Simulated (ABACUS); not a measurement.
Run report: BaBrF, band-structure run (part 1 of 2)

The run: band-structure run of BaBrF (P4/nmm, 6 atoms in the cell). Method and program: Kohn-Sham DFT of a periodic cell, r2SCAN, SG15 ONCV 1.2 PBE, no spin polarisation (ABACUS 3.10.1).

The structure derives from an entry of the Crystallography Open Database. It belongs to a series of runs on one base structure; here: bands on the converged density.

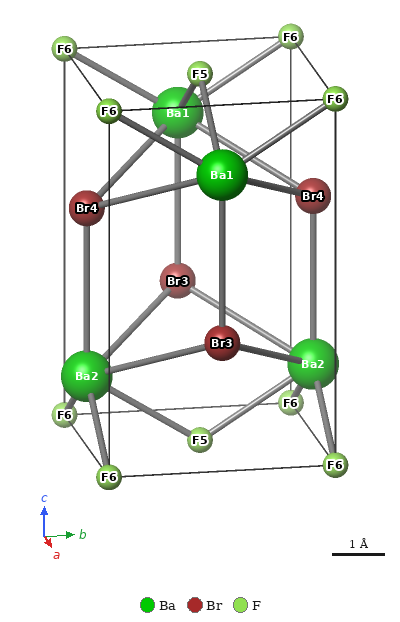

The input geometry (ball-and-stick view of the cell of the calculation, seen slightly off an axis; atoms are numbered from 1 in the order of the input). An atom can appear more than once, as a periodic image.

**Input**
```
INPUT_PARAMETERS
suffix              BaBrF
calculation         nscf
basis_type          pw
pseudo_dir          ./
symmetry            -1
dft_functional      MGGA_X_R2SCAN+MGGA_C_R2SCAN
ecutwfc             97.0
pseudo_rcut         7
nspin               1
nbands              35
ks_solver           dav
smearing_method     fd
smearing_sigma      0.00367493
scf_thr             1e-08
scf_nmax            100
mixing_type         broyden
mixing_beta         0.7
mixing_tau          1
init_chg            file
pw_diag_thr         1e-07
out_band            1
kpar                4
```

**File STRU**
```
ATOMIC_SPECIES
Ba 137.3270 Ba_ONCV_PBE-1.2.upf
Br 79.9040 Br_ONCV_PBE-1.2.upf
F 18.9984 F_ONCV_PBE-1.2.upf

LATTICE_CONSTANT
1.8897261246

LATTICE_VECTORS
4.5080000000 0.0000000000 0.0000000000
0.0000000000 4.5080000000 0.0000000000
0.0000000000 0.0000000000 7.4410000000

ATOMIC_POSITIONS
Direct

Ba
0.0
2
0.0000000000 0.5000000000 0.8089000000 1 1 1
0.5000000000 0.0000000000 0.1911000000 1 1 1

Br
0.0
2
0.0000000000 0.5000000000 0.3503000000 1 1 1
0.5000000000 0.0000000000 0.6497000000 1 1 1

F
0.0
2
0.5000000000 0.5000000000 0.0000000000 1 1 1
0.0000000000 0.0000000000 0.0000000000 1 1 1
```

**File KPT**
```
K_POINTS
12
Line
0.00000000 0.00000000 0.00000000 6 // G
0.00000000 0.50000000 0.00000000 6 // X
0.50000000 0.50000000 0.00000000 6 // M
0.00000000 0.00000000 0.00000000 6 // G
0.00000000 0.00000000 0.50000000 6 // Z
0.00000000 0.50000000 0.50000000 6 // R
0.50000000 0.50000000 0.50000000 6 // A
0.00000000 0.00000000 0.50000000 1 // Z
0.00000000 0.50000000 0.00000000 6 // X
0.00000000 0.50000000 0.50000000 1 // R
0.50000000 0.50000000 0.00000000 6 // M
0.50000000 0.50000000 0.50000000 1 // A
```

Run on 4 threads of AMD EPYC (Zen 3), 192 GiB of memory available, shared host.

Launch command:
```bash
OMP_NUM_THREADS=1 mpirun -np 4 abacus > log
```

**The program's output**
```
ABACUS v3.10.1

               Atomic-orbital Based Ab-initio Computation at UStc

 ------------------------------------------------------------------------------------

 READING GENERAL INFORMATION
                           global_out_dir = OUT.BaBrF/
                           global_in_card = INPUT
                               pseudo_dir = ./
                              orbital_dir =
                                    DSIZE = 4
                                    GSIZE = 1

 READING UNITCELL INFORMATION
                                    ntype = 3
                  lattice constant (Bohr) = 1.88973
              lattice constant (Angstrom) = 1

 READING ATOM TYPE 1
                               atom label = Ba
                      L=0, number of zeta = 1
                      L=1, number of zeta = 1
                      L=2, number of zeta = 1
             number of atom for this type = 2

 READING ATOM TYPE 2
                               atom label = Br
                      L=0, number of zeta = 1
                      L=1, number of zeta = 1
                      L=2, number of zeta = 1
             number of atom for this type = 2

 READING ATOM TYPE 3
                               atom label = F
                      L=0, number of zeta = 1
                      L=1, number of zeta = 1
                      L=2, number of zeta = 1
             number of atom for this type = 2

                        TOTAL ATOM NUMBER = 6
DIRECT COORDINATES
    atom                   x                   y                   z     mag                  vx                  vy                  vz
taud_Ba1            0.0000000000        0.5000000000        0.8089000000  0.0000        0.0000000000        0.0000000000        0.0000000000
taud_Ba2            0.5000000000        0.0000000000        0.1911000000  0.0000        0.0000000000        0.0000000000        0.0000000000
taud_Br1            0.0000000000        0.5000000000        0.3503000000  0.0000        0.0000000000        0.0000000000        0.0000000000
taud_Br2            0.5000000000        0.0000000000        0.6497000000  0.0000        0.0000000000        0.0000000000        0.0000000000
taud_F1            0.5000000000        0.5000000000        0.0000000000  0.0000        0.0000000000        0.0000000000        0.0000000000
taud_F2            0.0000000000        0.0000000000        0.0000000000  0.0000        0.0000000000        0.0000000000        0.0000000000

                          Volume (Bohr^3) = 1020.46
                             Volume (A^3) = 151.216

 Lattice vectors: (Cartesian coordinate: in unit of a_0)
               +4.508                  +0                  +0
                   +0              +4.508                  +0
                   +0                  +0              +7.441
 Reciprocal vectors: (Cartesian coordinate: in unit of 2 pi/a_0)
            +0.221828                  -0                  +0
                   -0           +0.221828                  -0
                   +0                  -0           +0.134391
 The esolver type has been set to : ksdft_pw

                PAO radial cut off (Bohr) = 7

 Read in pseudopotential file is Ba_ONCV_PBE-1.2.upf
                     pseudopotential type = NC
          exchange-correlation functional = PBE
                 nonlocal core correction = 0
                        valence electrons = 10
                                     lmax = 3
                           number of zeta = 0
                     number of projectors = 8
                           L of projector = 0
                           L of projector = 0
                           L of projector = 1
                           L of projector = 1
                           L of projector = 2
                           L of projector = 2
                           L of projector = 3
                           L of projector = 3
 XC functional updated to : MGGA_X_R2SCAN+MGGA_C_R2SCAN
          exchange-correlation functional = MGGA_X_R2SCAN+MGGA_C_R2SCAN
                PAO radial cut off (Bohr) = 7

 Read in pseudopotential file is Br_ONCV_PBE-1.2.upf
                     pseudopotential type = NC
          exchange-correlation functional = PBE
                 nonlocal core correction = 0
                        valence electrons = 7
                                     lmax = 2
                           number of zeta = 0
                     number of projectors = 6
                           L of projector = 0
                           L of projector = 0
                           L of projector = 1
                           L of projector = 1
                           L of projector = 2
                           L of projector = 2
 XC functional updated to : MGGA_X_R2SCAN+MGGA_C_R2SCAN
          exchange-correlation functional = MGGA_X_R2SCAN+MGGA_C_R2SCAN
                PAO radial cut off (Bohr) = 7

 Read in pseudopotential file is F_ONCV_PBE-1.2.upf
                     pseudopotential type = NC
          exchange-correlation functional = PBE
                 nonlocal core correction = 0
                        valence electrons = 7
                                     lmax = 1
                           number of zeta = 0
                     number of projectors = 4
                           L of projector = 0
                           L of projector = 0
                           L of projector = 1
                           L of projector = 1
 XC functional updated to : MGGA_X_R2SCAN+MGGA_C_R2SCAN
          exchange-correlation functional = MGGA_X_R2SCAN+MGGA_C_R2SCAN
     initial pseudo atomic orbital number = 0

 SETUP THE ELECTRONS NUMBER
            electron number of element Ba = 10
      total electron number of element Ba = 20
            electron number of element Br = 7
      total electron number of element Br = 14
             electron number of element F = 7
       total electron number of element F = 14
            AUTOSET number of electrons:  = 48
                           occupied bands = 24
                                   NBANDS = 35
                                   NLOCAL = 54

%%%%%%%%%%%%%%%%%%%%%%%%%%%%%%%%%%%%%%%%%%%%%%%%%%%%%%%%%%%%%%%%%%%%%%%%%%%%%%%%%%%%%%%%%%%%%%%%%%%%%%%%%%
 Warning: the number of valence electrons in pseudopotential > 2 for Ba: [Xe] 6s2
 Pseudopotentials with additional electrons can yield (more) accurate outcomes, but may be less efficient.
 If you're confident that your chosen pseudopotential is appropriate, you can safely ignore this warning.
%%%%%%%%%%%%%%%%%%%%%%%%%%%%%%%%%%%%%%%%%%%%%%%%%%%%%%%%%%%%%%%%%%%%%%%%%%%%%%%%%%%%%%%%%%%%%%%%%%%%%%%%%%

 SETUP THE PLANE WAVE BASIS
 energy cutoff for charge/potential (unit:Ry) = 388
            fft grid for charge/potential = [ 54, 54, 90 ]
                        fft grid division = [ 1, 1, 1 ]
        big fft grid for charge/potential = [ 54, 54, 90 ]
                                     nbxx = 262440
                                     nrxx = 262440

 SETUP PLANE WAVES FOR CHARGE/POTENTIAL
                    number of plane waves = 131793
                         number of sticks = 2241

 PARALLEL PW FOR CHARGE/POTENTIAL
     PROC   COLUMNS(POT)             PW
        1           2241         131793
 --------------- sum -------------------
        1           2241         131793
                            number of |g| = 7526
                                  max |g| = 35.082
                                  min |g| = 0

----------- Double Check Mixing Parameters Begin ------------
mixing_type: broyden
mixing_beta: 0.7
mixing_gg0: 1
mixing_gg0_min: 0.1
mixing_ndim: 8
----------- Double Check Mixing Parameters End ------------

 SETUP K-POINTS
                                    nspin = 1
                                   nkstot = 57
K-POINTS DIRECT COORDINATES
 KPOINTS    DIRECT_X    DIRECT_Y    DIRECT_Z  WEIGHT
       1  0.00000000  0.00000000  0.00000000  1.0000
       2  0.00000000  0.08333333  0.00000000  1.0000
       3  0.00000000  0.16666667  0.00000000  1.0000
       4  0.00000000  0.25000000  0.00000000  1.0000
       5  0.00000000  0.33333333  0.00000000  1.0000
       6  0.00000000  0.41666667  0.00000000  1.0000
       7  0.00000000  0.50000000  0.00000000  1.0000
       8  0.08333333  0.50000000  0.00000000  1.0000
       9  0.16666667  0.50000000  0.00000000  1.0000
      10  0.25000000  0.50000000  0.00000000  1.0000
      11  0.33333333  0.50000000  0.00000000  1.0000
      12  0.41666667  0.50000000  0.00000000  1.0000
      13  0.50000000  0.50000000  0.00000000  1.0000
      14  0.41666667  0.41666667  0.00000000  1.0000
      15  0.33333333  0.33333333  0.00000000  1.0000
      16  0.25000000  0.25000000  0.00000000  1.0000
      17  0.16666667  0.16666667  0.00000000  1.0000
      18  0.08333333  0.08333333  0.00000000  1.0000
      19  0.00000000  0.00000000  0.00000000  1.0000
      20  0.00000000  0.00000000  0.08333333  1.0000
      21  0.00000000  0.00000000  0.16666667  1.0000
      22  0.00000000  0.00000000  0.25000000  1.0000
      23  0.00000000  0.00000000  0.33333333  1.0000
      24  0.00000000  0.00000000  0.41666667  1.0000
      25  0.00000000  0.00000000  0.50000000  1.0000
      26  0.00000000  0.08333333  0.50000000  1.0000
      27  0.00000000  0.16666667  0.50000000  1.0000
      28  0.00000000  0.25000000  0.50000000  1.0000
      29  0.00000000  0.33333333  0.50000000  1.0000
      30  0.00000000  0.41666667  0.50000000  1.0000
[... 27 further k points ...]

           k-point number in this process = 15
       minimum distributed K point number = 14

[... K-POINTS CARTESIAN COORDINATES: 15 rows ...]

[... K-POINTS DIRECT COORDINATES: 15 rows ...]

 SETUP PLANE WAVES FOR WAVE FUNCTIONS
     energy cutoff for wavefunc (unit:Ry) = 97
              fft grid for wave functions = [ 54, 54, 90 ]
                    number of plane waves = 19163
                         number of sticks = 621

 PARALLEL PW FOR WAVE FUNCTIONS
     PROC   COLUMNS(POT)             PW
        1            621          19163
 --------------- sum -------------------
        1            621          19163

 SETUP NONLOCAL PSEUDOPOTENTIALS IN PLANE WAVE BASIS
 Ba non-local projectors:
 projector 1 L=0
 projector 2 L=0
 projector 3 L=1
 projector 4 L=1
 projector 5 L=2
 projector 6 L=2
 projector 7 L=3
 projector 8 L=3
 Br non-local projectors:
 projector 1 L=0
 projector 2 L=0
 projector 3 L=1
 projector 4 L=1
 projector 5 L=2
 projector 6 L=2
 F non-local projectors:
 projector 1 L=0
 projector 2 L=0
 projector 3 L=1
 projector 4 L=1
      TOTAL NUMBER OF NONLOCAL PROJECTORS = 116

 Init Non-Local PseudoPotential table :
 Init Non-Local-Pseudopotential done.

                                     npwx = 16530

 -------------------------------------------
 NONSELF-CONSISTENT
 -------------------------------------------
                                 init_chg = file
 try to read charge from file
 Read in the charge density: OUT.BaBrF//BaBrF-CHARGE-DENSITY.restart
 try to read kinetic energy density from file
 Read in the kinetic energy density: OUT.BaBrF//BaBrF-TAU-DENSITY.restart

 PW ALGORITHM --------------- ION=   1  ELEC=   1--------------------------------

 k(1/57) Iter steps (avg)=34 threshold=1e-07
 k(2/57) Iter steps (avg)=46 threshold=1e-07

 k(3/57) Iter steps (avg)=44 threshold=1e-07
```
